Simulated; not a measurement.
Run report: Ni₂Si, geometry relaxation (part 1 of 2)

Ni₂Si (P6₃/mmc, 6 atoms in the cell), computed with DFT r2SCAN, scalar-relativistic, plane waves, PAW, no spin polarisation.

The structure was made by swapping elements on the sites of another compound; it need not be a known phase. It belongs to a series of runs on one base structure; here: Ge -> Si on all its sites, cell and atoms relaxed. Figures and captions count atoms from 1; the log counts them from 0 in places.

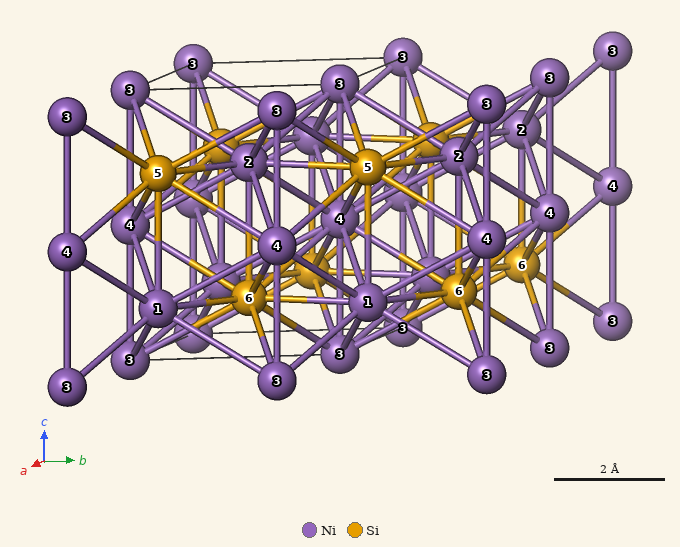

Fig. 1: The input geometry (ball-and-stick view of the cell of the calculation, repeated 2 × 2 × 1, seen slightly off an axis; atoms are numbered from 1 in the order of the input). An atom can appear more than once, as a periodic image. Near neighbours in the periodic cell (some may lie outside the picture): Ni has 6 Ni at 2.58 Å and 5 Si at 2.26 to 2.48 Å; Ni has 8 Ni at 2.48 to 2.58 Å and 6 Si at 2.58 Å; Si has 11 Ni at 2.26 to 2.58 Å.

Key numbers

- outcome: converged
- space group (tolerance 0.01 Å): P6₃/mmc (194)
- electrons treated: 80
- free energy: −24662.1761 eV
- Fermi energy: 17.558 eV
- gap on the k-point mesh: none (metallic)
- pressure: −0.02 GPa
- final volume: 63.90 Å³
- largest force (length of the vector) at the end: under 0.001 eV/Å
- final cell: a = 3.870 Å, b = 3.870 Å, c = 4.926 Å, α = 90.00°, β = 90.00°, γ = 120.00°
- hardware: 2 threads of Intel Xeon @ 2.50GHz (Skylake/Cascade Lake), 32 GiB of memory available, shared host
- wall time: 90 s (CPU time 3 min)
- peak memory: 0.79 GiB

Remarks

The run has no spin polarisation, so a magnetic state may lie lower.

The input
```yaml
crystal:
  lattice:
    - [3.9133520825, 0.0, 0.0]
    - [-1.9566760412, 3.3890623174, 0.0]
    - [0.0, 0.0, 4.9553362892]
  atoms:
    - { symbol: Ni, position: [0.6666666667, 0.3333333333, 0.25] }
    - { symbol: Ni, position: [0.3333333333, 0.6666666667, 0.75] }
    - { symbol: Ni, position: [0.0, 0.0, 0.0] }
    - { symbol: Ni, position: [0.0, 0.0, 0.5] }
    - { symbol: Si, position: [0.6666666667, 0.3333333333, 0.75] }
    - { symbol: Si, position: [0.3333333333, 0.6666666667, 0.25] }
basis:
  ecutwfc: 500
kpoints:
  mp_grid: { grid: [12, 12, 8] }
hamiltonian:
  xc: r2scan
scf:
  occupations: { method: gaussian, width: 0.1 }
output:
  forces: true
  stress: true
  eigenvalues: true
relax:
  adjacent_minimum: "off"
  f_tol: 0.01
  max_steps: 60
  cell: { stress_tol: 0.1 }
```

Command:
```bash
dft run input.yaml --threads 2 --pin off --max-ram 5120MiB --backend cpu --events-out ev --progress --plain --runs-dir out
```

What the program printed
```
Engine: dft, x86_64-unknown-linux-gnu
Pseudopotentials: kind: paw
Pseudopotential: Ni, paw, valence charge 18, recommended cutoff 500 eV (meta_gga), Ni.paw
Pseudopotential: Si, paw, valence charge 4, recommended cutoff 500 eV (meta_gga), Si.paw
Functional definition: r2SCAN
  parameter k0 = 0.174
  parameter k1 = 0.065
  parameter a1 = 4.9479
  exchange = r2scan_x(k0 = k0, k1 = k1, a1 = a1)
  correlation = r2scan_c
Crystal: 6 atoms, lattice volume = 65.721 Å³
Basis set: ecut = 500 eV, 1657 PW (Γ), exchange–correlation on 120×120×160 points (64 copies of the dense FFT grid, shifted against one another)
Bands: 48, of which v1, the nominal top of the filled ones, is band 40 counted from 1 (39 counted from 0)
Symmetry: 24 space group operations
Space group: P63/mmc (ITA 194), of the structure as read, at distance tolerance 4.0e-5 Å
k-points: 95 of 1152
Non-local potential: Ni, projectors of the file, l = 0: 3, l = 1: 2, l = 2: 3, l = 3: 1
Non-local potential: Si, projectors of the file, l = 0: 2, l = 1: 2, l = 2: 2
PAW form: soft (Blöchl's): semilocal exchange-correlation on the pseudo side does not see the compensation charge
PAW frozen core: Ni, regenerated for the run's functional (the file was generated under x = pbe(κ = 0.804, μ = 0.2195149727645171), c = pbe(β = 0.06672455060314922))
PAW frozen core: Si, regenerated for the run's functional (the file was generated under x = pbe(κ = 0.804, μ = 0.2195149727645171), c = pbe(β = 0.06672455060314922))
PAW one-centre angular grid: Ni, 590 points (default); XC on 160 Gauss nodes
PAW one-centre angular grid: Si, 302 points (default); XC on 160 Gauss nodes
Initial density: superposition of atomic densities (neutral atoms: chi_scale 0, normalization atom), corrected by the library's trained network
Initial wavefunctions: pseudopotential atomic-orbital guess
Functional: x = r2scan, c = r2scan; τ floored in thin density (d = 2e-4 eV/Å³)
SCF iter   1: F=—  HF=-24661.943839 eV  |F-HF|=—  |Δ(HF+E_count)|=         —  Δρ=3.18e-2  dr2=5.36e-1  dr2_τ=1.99e-1  ethr=1.77e-3  ⟨swp⟩=5.5  Hψ=16785  notcnv=0  defer=2
preconditioner: auto → Kerker (q_TF=auto, 2.819 Å⁻¹)  [metal: Δε(μ)=0.013 eV  Ē_g=7.645 eV  σ=0.100 eV  W_gap=0.07  n_scr=22 (ndim 8)  ℏωp=31.7 eV  f_vac=0.000  D(μ)=3.22/eV (n_scr^D=22)]
SCF iter   2: F=—  HF=-24662.177879 eV  |F-HF|=—  |Δ(HF+E_count)|=   2.34e-1  Δρ=2.51e-2  dr2=2.70e-1  dr2_τ=3.74e-3  ethr=6.69e-4  ⟨swp⟩=3.1  Hψ=8544  notcnv=0  defer=215
SCF iter   3: F=—  HF=-24662.159363 eV  |F-HF|=—  |Δ(HF+E_count)|=   1.85e-2  Δρ=2.17e-2  dr2=2.42e-1  dr2_τ=8.25e-4  ethr=3.38e-4  ⟨swp⟩=2.2  Hψ=6596  notcnv=0  defer=215
SCF iter   4: F=—  HF=-24662.143767 eV  |F-HF|=—  |Δ(HF+E_count)|=   1.56e-2  Δρ=8.63e-3  dr2=4.25e-2  dr2_τ=2.27e-4  ethr=3.02e-4  ⟨swp⟩=2.0  Hψ=5563  notcnv=0  defer=215
SCF iter   5: F=—  HF=-24662.137824 eV  |F-HF|=—  |Δ(HF+E_count)|=   5.94e-3  Δρ=1.65e-3  dr2=1.57e-3  dr2_τ=3.65e-5  ethr=5.31e-5  ⟨swp⟩=2.1  Hψ=6767  notcnv=0  defer=215
SCF iter   6: F=—  HF=-24662.138173 eV  |F-HF|=—  |Δ(HF+E_count)|=   3.49e-4  Δρ=9.23e-4  dr2=3.36e-4  dr2_τ=4.04e-6  ethr=1.97e-6  ⟨swp⟩=2.0  Hψ=7695  notcnv=0  defer=215
SCF iter   7: F=—  HF=-24662.138167 eV  |F-HF|=—  |Δ(HF+E_count)|=   5.19e-6  Δρ=4.36e-4  dr2=9.53e-5  dr2_τ=8.06e-7  ethr=4.20e-7  ⟨swp⟩=2.0  Hψ=6777  notcnv=0  defer=215
SCF iter   8: F=—  HF=-24662.138157 eV  |F-HF|=—  |Δ(HF+E_count)|=   1.01e-5  Δρ=5.30e-5  dr2=1.21e-6  dr2_τ=2.69e-8  ethr=1.19e-7  ⟨swp⟩=2.4  Hψ=5900  notcnv=0  defer=215
SCF iter   9: F=—  HF=-24662.138157 eV  |F-HF|=—  |Δ(HF+E_count)|=   1.45e-7  Δρ=2.27e-5  dr2=2.04e-7  dr2_τ=2.25e-9  ethr=1.51e-9  ⟨swp⟩=2.0  Hψ=6937  notcnv=0  defer=215
SCF iter  10: F=-24662.138157 eV  HF=-24662.138157 eV  |F-HF|=2.26e-8  |Δ(HF+E_count)|=   9.39e-9  Δρ=7.07e-6  dr2=2.34e-8  dr2_τ=1.30e-10  ethr=1.25e-10  ⟨swp⟩=10.1  Hψ=20635  notcnv=0
SCF 1 converged in 10 iterations: F = -24662.138157 eV  dr2 = 2.34e-8
  greatest PAW one-centre occupation: 1.001 electrons in one spin orbital (limit 2), on the Ni atom at site 3 (counted from 0), in its partial waves of l = 1
relax step   1: F+E_penalty+E_count = -24662.13815738 eV  Δ(F+E_penalty+E_count) = +0.000e0 eV  max|allowed force component| = 1.588e-16 eV/Å  Δτ_max = 0.0000 Å  P = -6.153 GPa  Ω = 65.721 Å³  (10 SCF iters, dr2 threshold 1.00e-7 eV, accepted)
Crystal: 6 atoms, lattice volume = 64.680 Å³
Basis set: ecut = 500 eV, 1619 PW (Γ), exchange–correlation on 120×120×160 points (64 copies of the dense FFT grid, shifted against one another)
Initial density: handed on by an earlier stage of this run
Initial wavefunctions: those handed on with the density
iter 1 solved again at ethr=5.04e-6 eV; its pass at ethr=3.10e-3 eV (dr2=4.03e-3 eV) is discarded
SCF iter   1: F=—  HF=-24662.154392 eV  |F-HF|=—  |Δ(HF+E_count)|=         —  Δρ=3.23e-3  dr2=3.84e-3  dr2_τ=1.03e-2  ethr=5.04e-6  ⟨swp⟩=1.9  Hψ=19757  notcnv=0
preconditioner: auto → Kerker (q_TF=auto, 2.827 Å⁻¹)  [metal: Δε(μ)=0.012 eV  Ē_g=7.653 eV  σ=0.100 eV  W_gap=0.07  n_scr=22 (ndim 8)  ℏωp=32.0 eV  f_vac=0.001  D(μ)=3.41/eV (n_scr^D=22)]
SCF iter   2: F=—  HF=-24662.170037 eV  |F-HF|=—  |Δ(HF+E_count)|=   1.56e-2  Δρ=4.27e-3  dr2=8.06e-3  dr2_τ=4.94e-5  ethr=4.80e-6  ⟨swp⟩=2.0  Hψ=8482  notcnv=0
SCF iter   3: F=—  HF=-24662.169243 eV  |F-HF|=—  |Δ(HF+E_count)|=   7.94e-4  Δρ=9.89e-4  dr2=4.07e-4  dr2_τ=2.64e-6  ethr=4.80e-6  ⟨swp⟩=2.1  Hψ=5873  notcnv=0
SCF iter   4: F=—  HF=-24662.169188 eV  |F-HF|=—  |Δ(HF+E_count)|=   5.53e-5  Δρ=5.20e-4  dr2=1.40e-4  dr2_τ=1.02e-6  ethr=5.09e-7  ⟨swp⟩=2.0  Hψ=6274  notcnv=0
SCF iter   5: F=—  HF=-24662.169180 eV  |F-HF|=—  |Δ(HF+E_count)|=   7.55e-6  Δρ=2.57e-4  dr2=3.27e-5  dr2_τ=3.20e-7  ethr=1.75e-7  ⟨swp⟩=2.5  Hψ=6416  notcnv=0
SCF iter   6: F=—  HF=-24662.169175 eV  |F-HF|=—  |Δ(HF+E_count)|=   5.20e-6  Δρ=1.48e-4  dr2=1.15e-5  dr2_τ=3.44e-8  ethr=4.09e-8  ⟨swp⟩=2.0  Hψ=6922  notcnv=0
SCF iter   7: F=-24662.169174 eV  HF=-24662.169174 eV  |F-HF|=2.36e-7  |Δ(HF+E_count)|=   1.31e-6  Δρ=2.52e-5  dr2=3.68e-7  dr2_τ=3.97e-9  ethr=7.50e-10  ⟨swp⟩=4.6  Hψ=20734  notcnv=0
SCF 2 converged in 7 iterations: F = -24662.169174 eV  dr2 = 3.68e-7
  greatest PAW one-centre occupation: 1.001 electrons in one spin orbital (limit 2), on the Ni atom at site 2 (counted from 0), in its partial waves of l = 1
relax step   2: F+E_penalty+E_count = -24662.16917369 eV  Δ(F+E_penalty+E_count) = -3.102e-2 eV  max|allowed force component| = 1.434e-16 eV/Å  Δτ_max = 0.0000 Å  P = -2.792 GPa  Ω = 64.680 Å³  energy of the carried Pulay correction = +8.265e-4 eV  (7 SCF iters, dr2 threshold 6.00e-7 eV, accepted)
Crystal: 6 atoms, lattice volume = 63.844 Å³
Basis set: ecut = 500 eV, 1595 PW (Γ), exchange–correlation on 120×120×160 points (64 copies of the dense FFT grid, shifted against one another)
iter 1 solved again at ethr=3.81e-6 eV; its pass at ethr=3.10e-3 eV (dr2=3.04e-3 eV) is discarded
SCF iter   1: F=—  HF=-24662.167473 eV  |F-HF|=—  |Δ(HF+E_count)|=         —  Δρ=2.74e-3  dr2=2.75e-3  dr2_τ=7.11e-3  ethr=3.81e-6  ⟨swp⟩=2.0  Hψ=19334  notcnv=0
preconditioner: auto → Kerker (q_TF=auto, 2.833 Å⁻¹)  [metal: Δε(μ)=0.003 eV  Ē_g=7.754 eV  σ=0.100 eV  W_gap=0.02  n_scr=22 (ndim 8)  ℏωp=32.2 eV  f_vac=0.001  D(μ)=3.37/eV (n_scr^D=22)]
SCF iter   2: F=—  HF=-24662.177996 eV  |F-HF|=—  |Δ(HF+E_count)|=   1.05e-2  Δρ=3.56e-3  dr2=5.45e-3  dr2_τ=3.48e-5  ethr=3.44e-6  ⟨swp⟩=2.0  Hψ=8284  notcnv=0
SCF iter   3: F=—  HF=-24662.177445 eV  |F-HF|=—  |Δ(HF+E_count)|=   5.51e-4  Δρ=8.14e-4  dr2=2.68e-4  dr2_τ=2.35e-6  ethr=3.44e-6  ⟨swp⟩=2.1  Hψ=5895  notcnv=0
SCF iter   4: F=—  HF=-24662.177415 eV  |F-HF|=—  |Δ(HF+E_count)|=   2.97e-5  Δρ=5.09e-4  dr2=1.20e-4  dr2_τ=1.05e-6  ethr=3.35e-7  ⟨swp⟩=2.0  Hψ=6315  notcnv=0
SCF iter   5: F=—  HF=-24662.177409 eV  |F-HF|=—  |Δ(HF+E_count)|=   6.35e-6  Δρ=2.30e-4  dr2=2.52e-5  dr2_τ=2.94e-7  ethr=1.50e-7  ⟨swp⟩=2.6  Hψ=6515  notcnv=0
SCF iter   6: F=—  HF=-24662.177405 eV  |F-HF|=—  |Δ(HF+E_count)|=   3.72e-6  Δρ=1.40e-4  dr2=9.72e-6  dr2_τ=2.95e-8  ethr=3.14e-8  ⟨swp⟩=2.0  Hψ=7020  notcnv=0
SCF iter   7: F=-24662.177404 eV  HF=-24662.177404 eV  |F-HF|=1.50e-7  |Δ(HF+E_count)|=   1.15e-6  Δρ=2.05e-5  dr2=2.52e-7  dr2_τ=3.72e-9  ethr=7.50e-10  ⟨swp⟩=4.4  Hψ=20404  notcnv=0
SCF 3 converged in 7 iterations: F = -24662.177404 eV  dr2 = 2.52e-7
relax step   3: F+E_penalty+E_count = -24662.17740387 eV  Δ(F+E_penalty+E_count) = -8.230e-3 eV  max|allowed force component| = 1.511e-16 eV/Å  Δτ_max = 0.0000 Å  P = +0.180 GPa  Ω = 63.844 Å³  energy of the carried Pulay correction = +1.501e-3 eV  (7 SCF iters, dr2 threshold 6.00e-7 eV, accepted)
Crystal: 6 atoms, lattice volume = 63.895 Å³
iter 1 solved again at ethr=2.33e-8 eV; its pass at ethr=3.10e-3 eV (dr2=1.86e-5 eV) is discarded
SCF iter   1: F=—  HF=-24662.177359 eV  |F-HF|=—  |Δ(HF+E_count)|=         —  Δρ=1.69e-4  dr2=1.05e-5  dr2_τ=2.75e-5  ethr=2.33e-8  ⟨swp⟩=2.0  Hψ=18339  notcnv=0
preconditioner: auto → Kerker (q_TF=auto, 2.832 Å⁻¹)  [metal: Δε(μ)=0.011 eV  Ē_g=7.746 eV  σ=0.100 eV  W_gap=0.06  n_scr=22 (ndim 8)  ℏωp=32.2 eV  f_vac=0.001  D(μ)=3.35/eV (n_scr^D=22)]
SCF iter   2: F=—  HF=-24662.177401 eV  |F-HF|=—  |Δ(HF+E_count)|=   4.20e-5  Δρ=2.39e-4  dr2=2.51e-5  dr2_τ=1.42e-7  ethr=1.31e-8  ⟨swp⟩=2.0  Hψ=8300  notcnv=0  recentre
SCF iter   3: F=—  HF=-24662.177399 eV  |F-HF|=—  |Δ(HF+E_count)|=   2.32e-6  Δρ=5.89e-5  dr2=1.42e-6  dr2_τ=1.47e-8  ethr=1.31e-8  ⟨swp⟩=2.0  Hψ=5988  notcnv=0
SCF iter   4: F=—  HF=-24662.177399 eV  |F-HF|=—  |Δ(HF+E_count)|=   7.64e-8  Δρ=2.59e-5  dr2=3.25e-7  dr2_τ=4.09e-9  ethr=1.77e-9  ⟨swp⟩=2.3  Hψ=6413  notcnv=0
SCF iter   5: F=-24662.177399 eV  HF=-24662.177399 eV  |F-HF|=1.67e-8  |Δ(HF+E_count)|=   1.70e-8  Δρ=1.20e-5  dr2=8.21e-8  dr2_τ=1.08e-9  ethr=2.01e-10  ⟨swp⟩=5.7  Hψ=19074  notcnv=0
SCF 4 converged in 5 iterations: F = -24662.177399 eV  dr2 = 8.21e-8
relax step   4: F+E_penalty+E_count = -24662.17739909 eV  Δ(F+E_penalty+E_count) = +4.776e-6 eV  max|allowed force component| = 1.087e-16 eV/Å  Δτ_max = 0.0000 Å  P = +0.005 GPa  Ω = 63.895 Å³  energy of the carried Pulay correction = +1.460e-3 eV  (5 SCF iters, dr2 threshold 1.60e-7 eV, accepted)
Basis set: ecut = 500 eV, 1595 PW (Γ), exchange–correlation on 120×120×144 points (64 copies of the dense FFT grid, shifted against one another)
Initial wavefunctions: pseudopotential atomic-orbital guess (no wavefunctions were taken with the density)
iter 1 solved again at ethr=1.11e-7 eV; its pass at ethr=3.10e-3 eV (dr2=8.89e-5 eV) is discarded
SCF iter   1: F=—  HF=-24662.176083 eV  |F-HF|=—  |Δ(HF+E_count)|=         —  Δρ=8.31e-5  dr2=1.21e-6  dr2_τ=1.43e-6  ethr=1.11e-7  ⟨swp⟩=3.9  Hψ=29542  notcnv=0
SCF iter   2: F=—  HF=-24662.176085 eV  |F-HF|=—  |Δ(HF+E_count)|=   1.96e-6  Δρ=1.46e-4  dr2=8.13e-6  dr2_τ=1.54e-7  ethr=1.52e-9  ⟨swp⟩=2.0  Hψ=8364  notcnv=0
SCF iter   3: F=—  HF=-24662.176085 eV  |F-HF|=—  |Δ(HF+E_count)|=   2.08e-7  Δρ=6.54e-5  dr2=1.18e-6  dr2_τ=6.42e-8  ethr=1.52e-9  ⟨swp⟩=2.0  Hψ=8373  notcnv=0
SCF iter   4: F=—  HF=-24662.176084 eV  |F-HF|=—  |Δ(HF+E_count)|=   4.14e-7  Δρ=3.92e-5  dr2=6.64e-7  dr2_τ=2.59e-9  ethr=1.48e-9  ⟨swp⟩=2.0  Hψ=7408  notcnv=0
SCF iter   5: F=—  HF=-24662.176084 eV  |F-HF|=—  |Δ(HF+E_count)|=   3.05e-8  Δρ=1.87e-5  dr2=1.36e-7  dr2_τ=9.40e-10  ethr=8.30e-10  ⟨swp⟩=2.2  Hψ=5952  notcnv=0
SCF iter   6: F=—  HF=-24662.176084 eV  |F-HF|=—  |Δ(HF+E_count)|=   4.51e-8  Δρ=5.05e-6  dr2=8.03e-9  dr2_τ=4.10e-10  ethr=1.70e-10  ⟨swp⟩=2.4  Hψ=6030  notcnv=0
SCF iter   7: F=-24662.176084 eV  HF=-24662.176084 eV  |F-HF|=4.73e-11  |Δ(HF+E_count)|=   3.21e-9  Δρ=5.89e-7  dr2=8.63e-11  dr2_τ=7.27e-12  ethr=1.00e-12  ⟨swp⟩=4.2  Hψ=22564  notcnv=0
SCF 5 converged in 7 iterations: F = -24662.176084 eV  dr2 = 8.63e-11
relax step   5: F+E_penalty+E_count = -24662.17608435 eV  Δ(F+E_penalty+E_count) = +1.315e-3 eV  max|allowed force component| = 1.133e-16 eV/Å  Δτ_max = 0.0000 Å  P = -0.020 GPa  Ω = 63.895 Å³  stress off target by 4.03e-2 GPa  SCF on the basis re-selected at this cell (its energy is not comparable with the rows above)  (7 SCF iters)
```
